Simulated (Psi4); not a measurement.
# revPBE/def2-SVP run of C5H6 (2-methyl-1-buten-3-yne)

What is the energy change on altering one bond length of C5H6 (2-methyl-1-buten-3-yne) at revPBE/def2-SVP? 

The calculation is run with Psi4 1.11.

2 further runs of the same task are left out: 2 set aside as unsound or not needed.

**The experiment to reproduce.**

From NIST CCCBDB, for the gas: dipole moment 0.51 D.

How close the calculation comes is told below.

### 1 Starting point

C5H6 has 11 atoms, charge 0, and is taken as a singlet. As SMILES, `C#CC(=C)C`. The shape is that of a PBE0-D4/def2-TZVP optimisation.

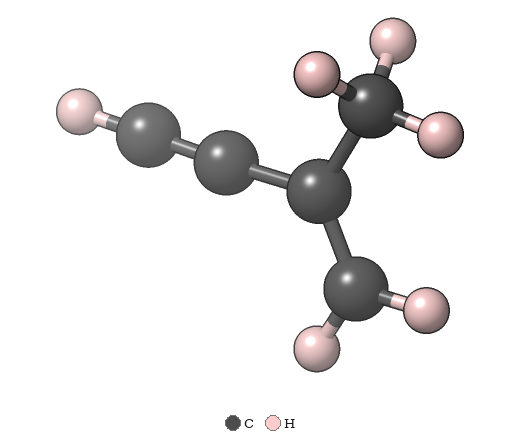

Viewed from a chosen angle; carbon dark grey, hydrogen pink.

### 2 Energy and gradient at revPBE/def2-SVP

Input file c5h6.dat:

```
memory 1600 MB

molecule {
  0 1
  C     -1.345100     1.765600     1.023600
  C     -0.786700     0.836000     0.502900
  C     -0.073000    -0.237900    -0.105500
  C     -0.718400    -1.309500    -0.570900
  C      1.416500    -0.080200    -0.182900
  H     -1.852900     2.580700     1.482100
  H     -0.174900    -2.125300    -1.033200
  H     -1.795300    -1.393800    -0.500600
  H      1.842600     0.040200     0.816500
  H      1.678700     0.815000    -0.752400
  H      1.874100    -0.947800    -0.659100
  units angstrom
  symmetry c1
  no_reorient
  no_com
}

set globals {
  basis                def2-SVP
  puream               true
  e_convergence        1e-09
  d_convergence        1e-08
  scf_type             pk
  dft_radial_points    99
  dft_spherical_points 590
}

gradient('revpbe')
print_variables()
```

Started as:

```
$ psi4 -i c5h6.dat -o c5h6.out -n 1
```

c5h6.out:

```text
[...]
  Running in c1 symmetry.
[...]
  Nuclear repulsion =  143.477209785200586
[...]
  Multiplicity = 1
[...]
  Nalpha       = 18
  Nbeta        = 18
[...]
    Number of basis functions: 100
[...]
   @RKS iter   1:  -193.36767698263662   -1.51410e-01   8.93239e-03 ADIIS/DIIS
[...]
   @RKS iter  12:  -193.85589055065782   -3.14913e-11   9.15760e-09 DIIS
[...]
    Orbital Energies [Eh]
    ---------------------
    Doubly Occupied:
       1A     -9.934508     2A     -9.910521     3A     -9.907413
       4A     -9.905722     5A     -9.902340     6A     -0.743493
       7A     -0.657616     8A     -0.622945     9A     -0.541250
      10A     -0.461533    11A     -0.429248    12A     -0.394883
      13A     -0.378025    14A     -0.341546    15A     -0.325596
      16A     -0.282909    17A     -0.242271    18A     -0.212777
[...]
  @RKS Final Energy:  -193.85589055065782
   => Energetics <=
    Nuclear Repulsion Energy =            143.4772097852005857
    One-Electron Energy =                -543.1719683602409532
    Two-Electron Energy =                 235.0456302684613661
    DFT Exchange-Correlation Energy =     -29.2067622440788028
    Empirical Dispersion Energy =           0.0000000000000000
    VV10 Nonlocal Energy =                  0.0000000000000000
    Total Energy =                       -193.8558905506578185
[...]
 Multipole Moments:
 ------------------------------------------------------------------------------------
     Multipole            Electronic (a.u.)      Nuclear  (a.u.)        Total (a.u.)
 ------------------------------------------------------------------------------------
 L = 1.  Multiply by 2.5417464519 to convert [e a0] to [Debye]
 Dipole X            :         14.3032068          -14.1122857            0.1909211
 Dipole Y            :         -9.1432017            9.0952518           -0.0479498
 Dipole Z            :         -6.3868763            6.3428657           -0.0440105
 Magnitude           :                                                    0.2017101
[...]
  -Total Gradient:
     Atom            X                  Y                   Z
    ------   -----------------  -----------------  -----------------
       1        0.018307683371    -0.030607906970    -0.017133430941
       2       -0.017927827318     0.030135179810     0.016861537152
       3       -0.007337520317    -0.013747614670    -0.006069335021
       4        0.008021186051     0.013980719390     0.006113681988
       5        0.000534458247     0.001111569555     0.000362003155
       6        0.006157246706    -0.009887182684    -0.005558789414
       7       -0.005515733070     0.009630075868     0.005360512644
       8        0.012221545260     0.001580016398    -0.000494161541
       9       -0.005115677903    -0.001404779378    -0.009882753517
      10       -0.003544643501    -0.009167270003     0.005680154401
      11       -0.005801348444     0.008377511360     0.004760805337
[...]
```

Wall time 33 s (1 thread of Intel Xeon Platinum 8488C (Sapphire Rapids), shared host); peak memory 0.78 GiB.

### 3 The distorted shape: the energy at revPBE/def2-SVP

Input file input.json:

```json
{
 "schema_name": "qcschema_input",
 "schema_version": 1,
 "molecule": {
  "schema_name": "qcschema_molecule",
  "schema_version": 2,
  "symbols": ["C", "C", "C", "C", "C", "H", "H", "H", "H", "H", "H"],
  "geometry": [-3.21618725, 4.35114165, 2.50915189, -2.16096418, 2.59445224, 1.5251715, -0.13795001, -0.44956585, -0.19936611, -1.35757925, -2.47459636, -1.07884464, 2.67679706, -0.15155604, -0.34563091, -4.17579018, 5.89145741, 3.37559132, -0.3305131, -4.01623493, -1.95246503, -3.39262531, -2.63390027, -0.9459969, 3.48200936, 0.07596699, 1.54296138, 3.17228325, 1.54012679, -1.42182994, 3.54153573, -1.79108242, -1.24551849],
  "molecular_charge": 0,
  "molecular_multiplicity": 1,
  "fix_symmetry": "c1"
 },
 "driver": "energy",
 "model": {
  "method": "revpbe",
  "basis": "def2-SVP"
 },
 "keywords": {
  "puream": true,
  "e_convergence": 1e-09,
  "d_convergence": 1e-08,
  "scf_type": "pk",
  "dft_radial_points": 99,
  "dft_spherical_points": 590,
  "scf_properties": ["DIPOLE", "WIBERG_LOWDIN_INDICES", "MAYER_INDICES"]
 }
}
```

Started as:

```
$ psi4 --qcschema input.json -n 1 --memory 1600MB
```

stdout:

```text
[...]
  Running in c1 symmetry.
[...]
  Nuclear repulsion =  130.721473181229896
[...]
  Multiplicity = 1
[...]
  Nalpha       = 18
  Nbeta        = 18
[...]
    Number of basis functions: 100
[...]
   @RKS iter   1:  -193.23623736347648   -4.43720e-01   9.45508e-03 ADIIS/DIIS
[...]
   @RKS iter  13:  -193.75170027378667   -9.37916e-13   2.29464e-09 DIIS
[...]
    Orbital Energies [Eh]
    ---------------------
    Doubly Occupied:
       1A     -9.988346     2A     -9.928935     3A     -9.923576
       4A     -9.915782     5A     -9.890809     6A     -0.729295
       7A     -0.645105     8A     -0.634318     9A     -0.490429
      10A     -0.461166    11A     -0.423098    12A     -0.397453
      13A     -0.385315    14A     -0.344742    15A     -0.303641
      16A     -0.253324    17A     -0.234216    18A     -0.229854
[...]
  @RKS Final Energy:  -193.75170027378667
   => Energetics <=
    Nuclear Repulsion Energy =            130.7214731812298965
    One-Electron Energy =                -517.6059118192465576
    Two-Electron Energy =                 222.1497403573009706
    DFT Exchange-Correlation Energy =     -29.0170019930709877
    Empirical Dispersion Energy =           0.0000000000000000
    VV10 Nonlocal Energy =                  0.0000000000000000
    Total Energy =                       -193.7517002737866676
[...]
 Multipole Moments:
 ------------------------------------------------------------------------------------
     Multipole            Electronic (a.u.)      Nuclear  (a.u.)        Total (a.u.)
 ------------------------------------------------------------------------------------
 L = 1.  Multiply by 2.5417464519 to convert [e a0] to [Debye]
 Dipole X            :         -2.7696477            3.3042800            0.5346323
 Dipole Y            :          1.9968357           -2.5136087           -0.5167730
 Dipole Z            :          1.2823726           -1.5952908           -0.3129182
 Magnitude           :                                                    0.8067241
[...]
```

The result, in JSON:

```text
{
 "driver": "energy",
 "model": {
  "method": "revpbe",
  "basis": "def2-SVP"
 },
 "success": true,
 "return_result": -193.75170027378667,
 "properties": {
  "calcinfo_nbasis": 100,
  "calcinfo_nmo": 100,
  "calcinfo_nalpha": 18,
  "calcinfo_nbeta": 18,
  "calcinfo_natom": 11,
  "nuclear_repulsion_energy": 130.7214731812299,
  "return_energy": -193.75170027378667,
  "scf_one_electron_energy": -517.6059118192466,
  "scf_two_electron_energy": 222.14974035730097,
  "scf_xc_energy": -29.017001993070988,
  "scf_dipole_moment": [0.5346323137174371, -0.5167729667172427, -0.3129181988195906],
  "scf_total_energy": -193.75170027378667,
  "scf_iterations": 13
 }
}
```

It took 30 s on 1 thread of Intel Xeon Platinum 8488C (Sapphire Rapids), shared host; peak memory 0.77 GiB.

### 4 Summary of results

At revPBE/def2-SVP:

```
                                                         quantity          value
                                        first shape: total energy  -193.85589 Eh
                                       first shape: dipole moment         0.51 D
                                         first shape: HOMO energy       -5.79 eV
                                         first shape: LUMO energy       -1.43 eV
                                       first shape: HOMO–LUMO gap        4.36 eV
                            first shape: largest force on an atom     2.035 eV/Å
                                    distorted shape: total energy  -193.75170 Eh
                                   distorted shape: dipole moment         2.05 D
                                     distorted shape: HOMO energy       -6.25 eV
                                     distorted shape: LUMO energy       -2.33 eV
                                   distorted shape: HOMO–LUMO gap        3.92 eV
energy change with the C2–C3 bond stretched from 1.426 to 2.139 Å       2.835 eV
```

With the C2–C3 bond stretched from 1.426 to 2.139 Å the energy rises by 2.84 eV (65 kcal/mol). The first shape isn't relaxed at this level, so the change isn't measured from a minimum. A restricted reference can't describe the breaking bond well at this length. The largest force (first shape) is 2.03 eV/Å: the shape isn't a stationary point for this species at this level. The measured dipole moment is 0.51 D (NIST CCCBDB); the computed value is within 0.01 D.
